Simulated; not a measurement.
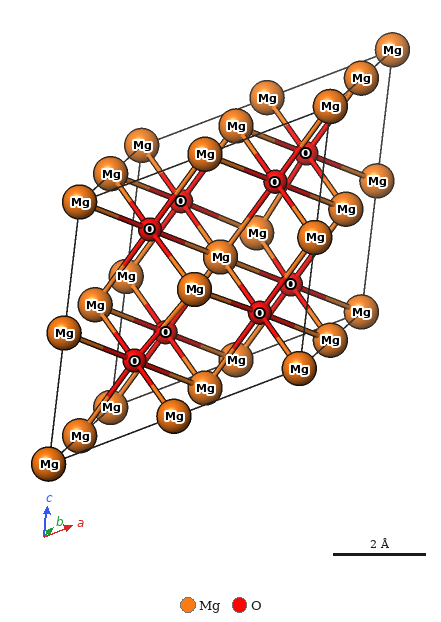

Fig. 1: The input geometry (ball-and-stick view of the cell of the calculation, seen slightly off an axis). An atom can appear more than once, as a periodic image. Near neighbours in the periodic cell (some may lie outside the picture): Mg has 6 O at 1.99 to 2.26 Å; O has 6 Mg at 1.99 to 2.26 Å.

MgO: geometry relaxation (part 1 of 2)

System: MgO (P1, 16 atoms in the cell).
Method: DFT, PBE, plane waves, PAW, no spin polarisation.

The structure derives from an entry of the Crystallography Open Database.

**Log**
```
Engine: dft, x86_64-unknown-linux-gnu
Pseudopotentials: kind: paw
Pseudopotential: Mg, paw, valence charge 10, recommended cutoff 420 eV (normal), Mg.paw
Pseudopotential: O, paw, valence charge 6, recommended cutoff 420 eV (normal), O.paw
Functional definition: PBE
  parameter kappa = 0.804
  parameter beta = 0.06672455060314922
  exchange = pbe_x(kappa = kappa, mu = beta*pi^2/3)
  correlation = pbe_c(beta = beta)
Crystal: 16 atoms, lattice volume = 153.948 Å³
Basis set: ecut = 420 eV, 2975 PW (Γ), exchange–correlation on 90×90×90 points (8 copies of the dense FFT grid, shifted against one another)
Bands: 80, of which v1, the nominal top of the filled ones, is band 64 counted from 1 (63 counted from 0)
Symmetry: 1 space group operations
Space group: P1 (ITA 1), of the structure as read, at distance tolerance 5.4e-5 Å
k-points: 36 of 64 (time reversal used)
Non-local potential: Mg, projectors of the file, l = 0: 3, l = 1: 2, l = 2: 1
Non-local potential: O, projectors of the file, l = 0: 2, l = 1: 2, l = 2: 1
PAW form: soft (Blöchl's): semilocal exchange-correlation on the pseudo side does not see the compensation charge
PAW one-centre angular grid: Mg, 110 points (default); XC on 64 Gauss nodes
PAW one-centre angular grid: O, 110 points (default); XC on 64 Gauss nodes
Initial density: superposition of atomic densities (neutral atoms: chi_scale 0, normalization atom), corrected by the library's trained network
Initial wavefunctions: pseudopotential atomic-orbital guess
Functional: x = pbe(κ = 0.804, μ = 0.2195149727645171), c = pbe(β = 0.06672455060314922)
SCF iter   1: F=—  HF=-19952.989079 eV  |F-HF|=—  |Δ(HF+E_count)|=         —  Δρ=5.69e-4  dr2=1.89e-4  ethr=1.77e-3  ⟨swp⟩=6.0  Hψ=11975  notcnv=0  defer=44
SCF iter   2: F=—  HF=-19952.989248 eV  |F-HF|=—  |Δ(HF+E_count)|=   1.69e-4  Δρ=2.98e-4  dr2=6.35e-5  ethr=1.48e-7  ⟨swp⟩=2.7  Hψ=5887  notcnv=0  defer=128
SCF iter   3: F=—  HF=-19952.989563 eV  |F-HF|=—  |Δ(HF+E_count)|=   3.15e-4  Δρ=1.21e-4  dr2=2.65e-5  ethr=4.96e-8  ⟨swp⟩=2.0  Hψ=3425  notcnv=0  defer=128
SCF iter   4: F=—  HF=-19952.989584 eV  |F-HF|=—  |Δ(HF+E_count)|=   2.15e-5  Δρ=3.87e-5  dr2=6.88e-6  ethr=2.07e-8  ⟨swp⟩=2.0  Hψ=3401  notcnv=0  defer=128
SCF iter   5: F=—  HF=-19952.989707 eV  |F-HF|=—  |Δ(HF+E_count)|=   1.22e-4  Δρ=2.29e-5  dr2=1.68e-6  ethr=5.37e-9  ⟨swp⟩=2.0  Hψ=3206  notcnv=0  defer=128
SCF iter   6: F=—  HF=-19952.989707 eV  |F-HF|=—  |Δ(HF+E_count)|=   5.87e-8  Δρ=1.26e-5  dr2=3.98e-7  ethr=1.32e-9  ⟨swp⟩=2.0  Hψ=3708  notcnv=0  defer=128
SCF iter   7: F=—  HF=-19952.989707 eV  |F-HF|=—  |Δ(HF+E_count)|=   8.59e-8  Δρ=6.06e-6  dr2=6.55e-8  ethr=3.11e-10  ⟨swp⟩=2.0  Hψ=3587  notcnv=0  defer=128
SCF iter   8: F=—  HF=-19952.989707 eV  |F-HF|=—  |Δ(HF+E_count)|=   1.60e-8  Δρ=1.98e-6  dr2=7.61e-9  ethr=5.12e-11  ⟨swp⟩=2.3  Hψ=4511  notcnv=0  defer=128
SCF iter   9: F=—  HF=-19952.989707 eV  |F-HF|=—  |Δ(HF+E_count)|=  6.18e-10  Δρ=7.92e-7  dr2=1.26e-9  ethr=5.94e-12  ⟨swp⟩=2.0  Hψ=3466  notcnv=0  defer=128
SCF iter  10: F=—  HF=-19952.989707 eV  |F-HF|=—  |Δ(HF+E_count)|=  4.37e-11  Δρ=5.71e-7  dr2=4.26e-10  ethr=1.00e-12  ⟨swp⟩=2.0  Hψ=3696  notcnv=0  defer=128
SCF iter  11: F=—  HF=-19952.989707 eV  |F-HF|=—  |Δ(HF+E_count)|=  8.73e-11  Δρ=1.75e-7  dr2=6.88e-11  ethr=1.00e-12  ⟨swp⟩=2.0  Hψ=3162  notcnv=0  defer=128
SCF iter  12: F=-19952.989707 eV  HF=-19952.989707 eV  |F-HF|=1.09e-11  |Δ(HF+E_count)|=  3.64e-12  Δρ=5.80e-8  dr2=5.21e-12  ethr=1.00e-12  ⟨swp⟩=10.2  Hψ=15547  notcnv=0
SCF 1 converged in 12 iterations: F = -19952.989707 eV  dr2 = 5.21e-12
  greatest PAW one-centre occupation: 1.000 electrons in one spin orbital (limit 2), on the Mg atom at site 2 (counted from 0), in its partial waves of l = 0
relax step   1: F+E_penalty+E_count = -19952.98970670 eV  Δ(F+E_penalty+E_count) = +0.000e0 eV  max|allowed force component| = 1.481e0 eV/Å  Δτ_max = 0.0000 Å  P = +0.296 GPa  Ω = 153.948 Å³  (12 SCF iters, accepted)
Crystal: 16 atoms, lattice volume = 153.916 Å³
Initial density: handed on by an earlier stage of this run
Initial wavefunctions: those handed on with the density
iter 1 solved again at ethr=1.24e-5 eV; its pass at ethr=3.10e-3 eV (dr2=1.59e-2 eV) is discarded
SCF iter   1: F=—  HF=-19953.073033 eV  |F-HF|=—  |Δ(HF+E_count)|=         —  Δρ=4.43e-3  dr2=1.62e-2  ethr=1.24e-5  ⟨swp⟩=2.3  Hψ=10852  notcnv=0
SCF iter   2: F=—  HF=-19953.071387 eV  |F-HF|=—  |Δ(HF+E_count)|=   1.65e-3  Δρ=2.51e-3  dr2=6.09e-3  ethr=1.24e-5  ⟨swp⟩=1.2  Hψ=2890  notcnv=0
SCF iter   3: F=—  HF=-19953.070528 eV  |F-HF|=—  |Δ(HF+E_count)|=   8.59e-4  Δρ=5.06e-4  dr2=4.50e-4  ethr=4.76e-6  ⟨swp⟩=2.1  Hψ=5027  notcnv=0
SCF iter   4: F=—  HF=-19953.070457 eV  |F-HF|=—  |Δ(HF+E_count)|=   7.13e-5  Δρ=2.09e-4  dr2=8.37e-5  ethr=3.51e-7  ⟨swp⟩=2.0  Hψ=3982  notcnv=0
SCF iter   5: F=—  HF=-19953.070453 eV  |F-HF|=—  |Δ(HF+E_count)|=   4.11e-6  Δρ=4.82e-5  dr2=8.10e-6  ethr=6.54e-8  ⟨swp⟩=2.0  Hψ=3780  notcnv=0
SCF iter   6: F=—  HF=-19953.070556 eV  |F-HF|=—  |Δ(HF+E_count)|=   1.04e-4  Δρ=3.07e-5  dr2=1.34e-6  ethr=6.33e-9  ⟨swp⟩=2.0  Hψ=3888  notcnv=0
SCF iter   7: F=—  HF=-19953.070556 eV  |F-HF|=—  |Δ(HF+E_count)|=   1.85e-7  Δρ=1.09e-5  dr2=2.47e-7  ethr=1.05e-9  ⟨swp⟩=2.0  Hψ=3943  notcnv=0
SCF iter   8: F=—  HF=-19953.070556 eV  |F-HF|=—  |Δ(HF+E_count)|=   9.06e-9  Δρ=3.57e-6  dr2=4.28e-8  ethr=1.93e-10  ⟨swp⟩=2.0  Hψ=3701  notcnv=0
SCF iter   9: F=—  HF=-19953.070556 eV  |F-HF|=—  |Δ(HF+E_count)|=   6.70e-9  Δρ=2.15e-6  dr2=1.40e-8  ethr=3.34e-11  ⟨swp⟩=2.0  Hψ=4929  notcnv=0
SCF iter  10: F=—  HF=-19953.070556 eV  |F-HF|=—  |Δ(HF+E_count)|=   3.89e-9  Δρ=1.24e-6  dr2=4.02e-9  ethr=1.09e-11  ⟨swp⟩=2.0  Hψ=3782  notcnv=0
SCF iter  11: F=—  HF=-19953.070556 eV  |F-HF|=—  |Δ(HF+E_count)|=  8.99e-10  Δρ=4.57e-7  dr2=4.45e-10  ethr=3.14e-12  ⟨swp⟩=2.0  Hψ=3874  notcnv=0
SCF iter  12: F=—  HF=-19953.070556 eV  |F-HF|=—  |Δ(HF+E_count)|=  8.73e-11  Δρ=1.79e-7  dr2=7.11e-11  ethr=1.00e-12  ⟨swp⟩=2.0  Hψ=3843  notcnv=0
SCF iter  13: F=—  HF=-19953.070556 eV  |F-HF|=—  |Δ(HF+E_count)|=  7.28e-12  Δρ=1.14e-7  dr2=2.29e-11  ethr=1.00e-12  ⟨swp⟩=1.0  Hψ=2880  notcnv=0
SCF iter  14: F=-19953.070556 eV  HF=-19953.070556 eV  |F-HF|=7.28e-12  |Δ(HF+E_count)|=  3.64e-12  Δρ=5.54e-8  dr2=5.29e-12  ethr=1.00e-12  ⟨swp⟩=5.4  Hψ=11313  notcnv=0
SCF 2 converged in 14 iterations: F = -19953.070556 eV  dr2 = 5.29e-12
relax step   2: F+E_penalty+E_count = -19953.07055629 eV  Δ(F+E_penalty+E_count) = -8.085e-2 eV  max|allowed force component| = 6.992e-1 eV/Å  Δτ_max = 0.0605 Å  P = +0.185 GPa  Ω = 153.916 Å³  energy of the carried Pulay correction = +1.242e-4 eV  (14 SCF iters, accepted)
Crystal: 16 atoms, lattice volume = 153.955 Å³
iter 1 solved again at ethr=2.13e-5 eV; its pass at ethr=3.10e-3 eV (dr2=2.72e-2 eV) is discarded
SCF iter   1: F=—  HF=-19953.118529 eV  |F-HF|=—  |Δ(HF+E_count)|=         —  Δρ=5.02e-3  dr2=2.76e-2  ethr=2.13e-5  ⟨swp⟩=2.1  Hψ=10826  notcnv=0
SCF iter   2: F=—  HF=-19953.114076 eV  |F-HF|=—  |Δ(HF+E_count)|=   4.45e-3  Δρ=3.00e-3  dr2=1.20e-2  ethr=2.13e-5  ⟨swp⟩=2.0  Hψ=3607  notcnv=0
SCF iter   3: F=—  HF=-19953.110448 eV  |F-HF|=—  |Δ(HF+E_count)|=   3.63e-3  Δρ=5.46e-4  dr2=4.59e-4  ethr=9.35e-6  ⟨swp⟩=2.0  Hψ=5532  notcnv=0
SCF iter   4: F=—  HF=-19953.110429 eV  |F-HF|=—  |Δ(HF+E_count)|=   1.90e-5  Δρ=2.95e-4  dr2=1.29e-4  ethr=3.59e-7  ⟨swp⟩=2.0  Hψ=3957  notcnv=0
SCF iter   5: F=—  HF=-19953.110429 eV  |F-HF|=—  |Δ(HF+E_count)|=   1.09e-7  Δρ=6.31e-5  dr2=8.95e-6  ethr=1.01e-7  ⟨swp⟩=2.0  Hψ=3829  notcnv=0
SCF iter   6: F=—  HF=-19953.110532 eV  |F-HF|=—  |Δ(HF+E_count)|=   1.03e-4  Δρ=2.88e-5  dr2=1.35e-6  ethr=6.99e-9  ⟨swp⟩=2.5  Hψ=5036  notcnv=0
SCF iter   7: F=—  HF=-19953.110532 eV  |F-HF|=—  |Δ(HF+E_count)|=   2.01e-8  Δρ=1.49e-5  dr2=3.64e-7  ethr=1.06e-9  ⟨swp⟩=2.0  Hψ=3972  notcnv=0
SCF iter   8: F=—  HF=-19953.110532 eV  |F-HF|=—  |Δ(HF+E_count)|=   4.50e-8  Δρ=4.36e-6  dr2=3.75e-8  ethr=2.84e-10  ⟨swp⟩=2.0  Hψ=3767  notcnv=0
SCF iter   9: F=—  HF=-19953.110532 eV  |F-HF|=—  |Δ(HF+E_count)|=   4.46e-9  Δρ=1.75e-6  dr2=5.75e-9  ethr=2.93e-11  ⟨swp⟩=2.0  Hψ=4958  notcnv=0
SCF iter  10: F=—  HF=-19953.110532 eV  |F-HF|=—  |Δ(HF+E_count)|=  3.78e-10  Δρ=8.75e-7  dr2=1.25e-9  ethr=4.49e-12  ⟨swp⟩=2.0  Hψ=5168  notcnv=0
SCF iter  11: F=—  HF=-19953.110532 eV  |F-HF|=—  |Δ(HF+E_count)|=  2.91e-11  Δρ=3.42e-7  dr2=3.28e-10  ethr=1.00e-12  ⟨swp⟩=2.0  Hψ=3964  notcnv=0
SCF iter  12: F=—  HF=-19953.110532 eV  |F-HF|=—  |Δ(HF+E_count)|=  7.28e-11  Δρ=1.38e-7  dr2=8.55e-11  ethr=1.00e-12  ⟨swp⟩=1.0  Hψ=2880  notcnv=0
SCF iter  13: F=—  HF=-19953.110532 eV  |F-HF|=—  |Δ(HF+E_count)|=  2.91e-11  Δρ=1.05e-7  dr2=3.24e-11  ethr=1.00e-12  ⟨swp⟩=1.0  Hψ=2880  notcnv=0
SCF iter  14: F=-19953.110532 eV  HF=-19953.110532 eV  |F-HF|=7.28e-12  |Δ(HF+E_count)|=  3.64e-12  Δρ=8.17e-8  dr2=9.47e-12  ethr=1.00e-12  ⟨swp⟩=5.2  Hψ=12021  notcnv=0
SCF 3 converged in 14 iterations: F = -19953.110532 eV  dr2 = 9.47e-12
  greatest PAW one-centre occupation: 1.000 electrons in one spin orbital (limit 2), on the Mg atom at site 5 (counted from 0), in its partial waves of l = 0
relax step   3: F+E_penalty+E_count = -19953.11053232 eV  Δ(F+E_penalty+E_count) = -3.998e-2 eV  max|allowed force component| = 1.453e-2 eV/Å  Δτ_max = 0.0792 Å  P = -0.008 GPa  Ω = 153.955 Å³  energy of the carried Pulay correction = -2.380e-5 eV  (14 SCF iters, accepted)
Crystal: 16 atoms, lattice volume = 153.949 Å³
iter 1 solved again at ethr=4.14e-8 eV; its pass at ethr=3.10e-3 eV (dr2=5.30e-5 eV) is discarded
SCF iter   1: F=—  HF=-19953.110564 eV  |F-HF|=—  |Δ(HF+E_count)|=         —  Δρ=2.00e-4  dr2=5.36e-5  ethr=4.14e-8  ⟨swp⟩=2.0  Hψ=9133  notcnv=0
SCF iter   2: F=—  HF=-19953.110557 eV  |F-HF|=—  |Δ(HF+E_count)|=   7.27e-6  Δρ=1.23e-4  dr2=2.48e-5  ethr=4.14e-8  ⟨swp⟩=1.0  Hψ=2880  notcnv=0
SCF iter   3: F=—  HF=-19953.110548 eV  |F-HF|=—  |Δ(HF+E_count)|=   8.84e-6  Δρ=2.25e-5  dr2=7.46e-7  ethr=1.93e-8  ⟨swp⟩=2.1  Hψ=4928  notcnv=0
SCF iter   4: F=—  HF=-19953.110652 eV  |F-HF|=—  |Δ(HF+E_count)|=   1.04e-4  Δρ=1.15e-5  dr2=2.09e-7  ethr=5.83e-10  ⟨swp⟩=2.0  Hψ=3758  notcnv=0
SCF iter   5: F=—  HF=-19953.110652 eV  |F-HF|=—  |Δ(HF+E_count)|=   2.63e-8  Δρ=3.23e-6  dr2=2.69e-8  ethr=1.63e-10  ⟨swp⟩=2.0  Hψ=3831  notcnv=0
SCF iter   6: F=—  HF=-19953.110652 eV  |F-HF|=—  |Δ(HF+E_count)|=  3.27e-10  Δρ=1.31e-6  dr2=4.01e-9  ethr=2.10e-11  ⟨swp⟩=2.0  Hψ=3744  notcnv=0
SCF iter   7: F=—  HF=-19953.110652 eV  |F-HF|=—  |Δ(HF+E_count)|=  2.58e-10  Δρ=5.61e-7  dr2=4.91e-10  ethr=3.14e-12  ⟨swp⟩=2.0  Hψ=4971  notcnv=0
SCF iter   8: F=—  HF=-19953.110652 eV  |F-HF|=—  |Δ(HF+E_count)|=  2.18e-11  Δρ=2.55e-7  dr2=7.86e-11  ethr=1.00e-12  ⟨swp⟩=2.0  Hψ=3553  notcnv=0
SCF iter   9: F=—  HF=-19953.110652 eV  |F-HF|=—  |Δ(HF+E_count)|=  3.64e-12  Δρ=9.04e-8  dr2=1.21e-11  ethr=1.00e-12  ⟨swp⟩=1.0  Hψ=2880  notcnv=0
SCF iter  10: F=-19953.110652 eV  HF=-19953.110652 eV  |F-HF|=7.28e-12  |Δ(HF+E_count)|=    0.00e0  Δρ=2.56e-8  dr2=1.86e-12  ethr=1.00e-12  ⟨swp⟩=5.1  Hψ=10498  notcnv=0
SCF 4 converged in 10 iterations: F = -19953.110652 eV  dr2 = 1.86e-12
relax step   4: F+E_penalty+E_count = -19953.11065222 eV  Δ(F+E_penalty+E_count) = -1.199e-4 eV  max|allowed force component| = 2.022e-4 eV/Å  Δτ_max = 0.0016 Å  P = -0.002 GPa  Ω = 153.949 Å³  energy of the carried Pulay correction = -8.360e-7 eV  (10 SCF iters, accepted)
Initial wavefunctions: pseudopotential atomic-orbital guess (no wavefunctions were taken with the density)
iter 1 solved again at ethr=7.56e-9 eV; its pass at ethr=3.10e-3 eV (dr2=9.68e-6 eV) is discarded
SCF iter   1: F=—  HF=-19953.110652 eV  |F-HF|=—  |Δ(HF+E_count)|=         —  Δρ=2.29e-6  dr2=3.36e-9  ethr=7.56e-9  ⟨swp⟩=3.4  Hψ=20698  notcnv=0
SCF iter   2: F=—  HF=-19953.110652 eV  |F-HF|=—  |Δ(HF+E_count)|=   2.78e-7  Δρ=1.34e-6  dr2=1.27e-9  ethr=2.62e-12  ⟨swp⟩=3.9  Hψ=8277  notcnv=0
SCF iter   3: F=—  HF=-19953.110652 eV  |F-HF|=—  |Δ(HF+E_count)|=  1.82e-11  Δρ=7.73e-7  dr2=3.47e-10  ethr=1.00e-12  ⟨swp⟩=2.2  Hψ=5011  notcnv=0
SCF iter   4: F=—  HF=-19953.110652 eV  |F-HF|=—  |Δ(HF+E_count)|=  1.31e-10  Δρ=4.25e-7  dr2=9.72e-11  ethr=1.00e-12  ⟨swp⟩=1.0  Hψ=2880  notcnv=0
SCF iter   5: F=—  HF=-19953.110652 eV  |F-HF|=—  |Δ(HF+E_count)|=  6.91e-11  Δρ=2.78e-7  dr2=4.58e-11  ethr=1.00e-12  ⟨swp⟩=1.0  Hψ=2880  notcnv=0
SCF iter   6: F=—  HF=-19953.110652 eV  |F-HF|=—  |Δ(HF+E_count)|=  3.27e-11  Δρ=2.09e-7  dr2=2.77e-11  ethr=1.00e-12  ⟨swp⟩=1.0  Hψ=2880  notcnv=0
SCF iter   7: F=—  HF=-19953.110652 eV  |F-HF|=—  |Δ(HF+E_count)|=  3.64e-12  Δρ=1.77e-7  dr2=2.05e-11  ethr=1.00e-12  ⟨swp⟩=1.0  Hψ=2880  notcnv=0
SCF iter   8: F=—  HF=-19953.110652 eV  |F-HF|=—  |Δ(HF+E_count)|=  1.09e-11  Δρ=1.32e-7  dr2=1.12e-11  ethr=1.00e-12  ⟨swp⟩=1.0  Hψ=2880  notcnv=0
SCF iter   9: F=-19953.110652 eV  HF=-19953.110652 eV  |F-HF|=7.28e-12  |Δ(HF+E_count)|=    0.00e0  Δρ=9.05e-8  dr2=5.28e-12  ethr=1.00e-12  ⟨swp⟩=4.3  Hψ=9040  notcnv=0
SCF 5 converged in 9 iterations: F = -19953.110652 eV  dr2 = 5.28e-12
relax step   5: F+E_penalty+E_count = -19953.11065222 eV  Δ(F+E_penalty+E_count) = -7.276e-12 eV  max|allowed force component| = 2.022e-4 eV/Å  Δτ_max = 0.0000 Å  P = -0.003 GPa  Ω = 153.949 Å³  stress off target by 5.97e-3 GPa  SCF on the basis re-selected at this cell (its energy is not comparable with the rows above)  (9 SCF iters)
```

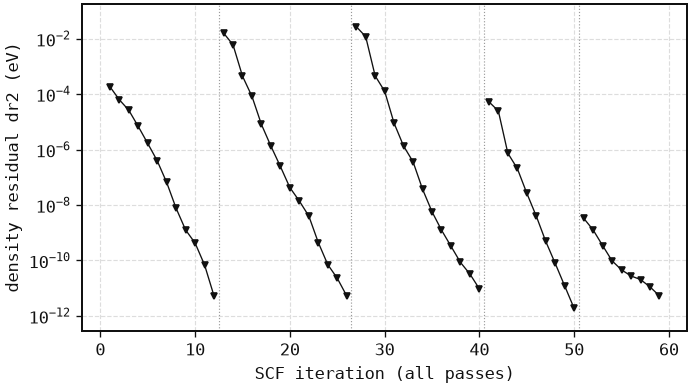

Fig. 2: Convergence of the self-consistent field: density residual dr2 against the SCF iteration. The dotted lines part the SCF passes of the relaxation: geometry steps, rejected trials and re-solves on a re-selected basis. The 5 passes take 9 to 14 iterations each, 59 in all.

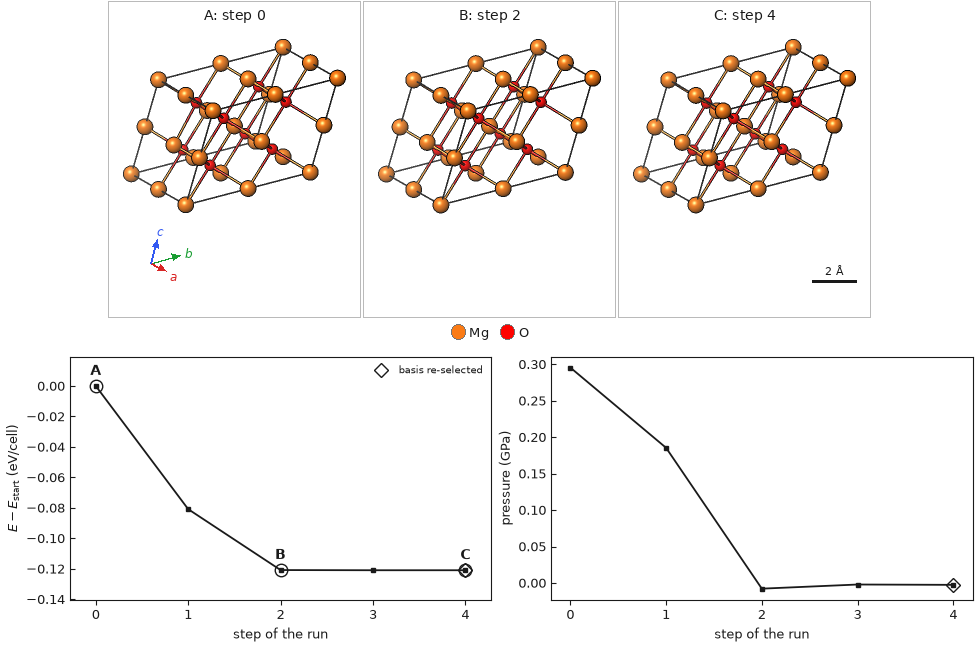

Fig. 3: Frames of the relaxation (ball-and-stick view of the cell of the calculation, seen slightly off an axis) above the curves, on which the letters mark them (the first geometry is step 0 here and step 1 in the log).

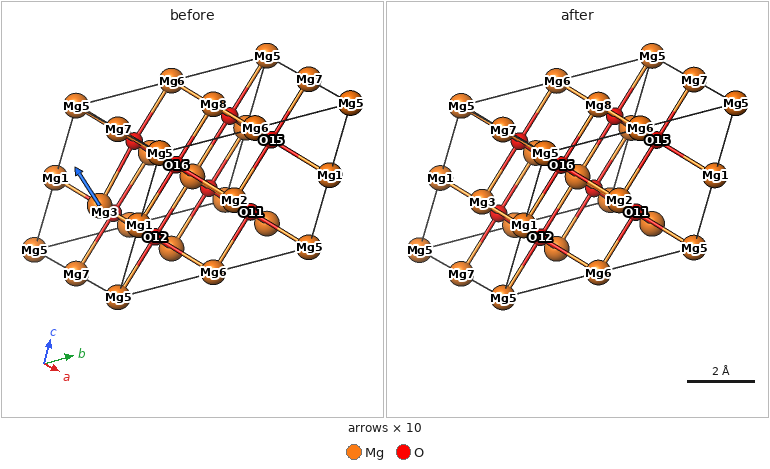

Fig. 4: Before (left) and after (right) the relaxation, at one scale (ball-and-stick view of the cell of the calculation, seen slightly off an axis). The blue arrows give the displacements, magnified 10 times. The energy falls by 0.121 eV per cell of the calculation in 3 geometry steps. The largest force component goes from 1.5 to 0.0002 eV/Å. The pressure goes from 0.30 to 0.00 GPa. The atom that moves furthest is Mg3 (0.14 Å). By element the largest moves are Mg 0.14 Å, O 0.01 Å. The cell stays as it was. Among the contacts that change: Mg3–O13 2.261 → 2.127 Å, Mg3–O12 1.995 → 2.127 Å, Mg3–O14 2.196 → 2.127 Å, Mg3–O11 2.066 → 2.127 Å. Among the angles that change: O10–Mg3–O15 172.0° → 180.0°, O11–Mg3–O14 172.7° → 180.0°, O11–Mg3–O12 95.6° → 90.0°. The space group (tolerance 0.01 Å) goes from P1 (No. 1) to Fm-3m (No. 225). A last SCF at the same geometry on a re-selected plane-wave basis shifts the energy by next to nothing (0.0 meV per cell of the calculation). (Atoms are counted from 1 in the order of the input.)

```
basis re-selected at this cell: Δ(F+E_penalty+E_count) = -7.276e-12 eV, ΔP = -0.000 GPa vs the last step (what re-selecting the basis moved, of the pressure what is left beyond the Pulay correction that the steps carried, after the strain that the cell walked since its last selection, with what the two solves' SCF thresholds leave and, on support functions, any second-order correction that the steps lacked; it is no measure of the basis error at this ecutwfc). This SCF's stress stands 5.97e-3 GPa from its target on what of the cell is left free (relax.cell.stress_tol is 1.00e-1 GPa) and its largest allowed force component is 2.02e-4 eV/Å (relax.f_tol is 1.00e-2 eV/Å): within both
SCF converged after 9 iterations
Free energy (F): -19953.110652 eV
Harris-Foulkes:  -19953.110652 eV  (|F-HF|=7.28e-12)
Internal energy: -19953.110652 eV  (E = F + TS)
E sigma→0 (E₀):  -19953.110652 eV
Fermi energy:    10.003865 eV
```

Timing: the run behind this (16 atoms in its input) took 38 s of wall time on 2 threads of AMD EPYC 9R45 (Zen 5), with a peak memory of 0.71 GiB. Command: `dft run input.yaml --threads 2 --pin off --max-ram 5120MiB --backend cpu --events-out ev --progress --plain --runs-dir out`. The host was shared with other jobs. The program was a development build.
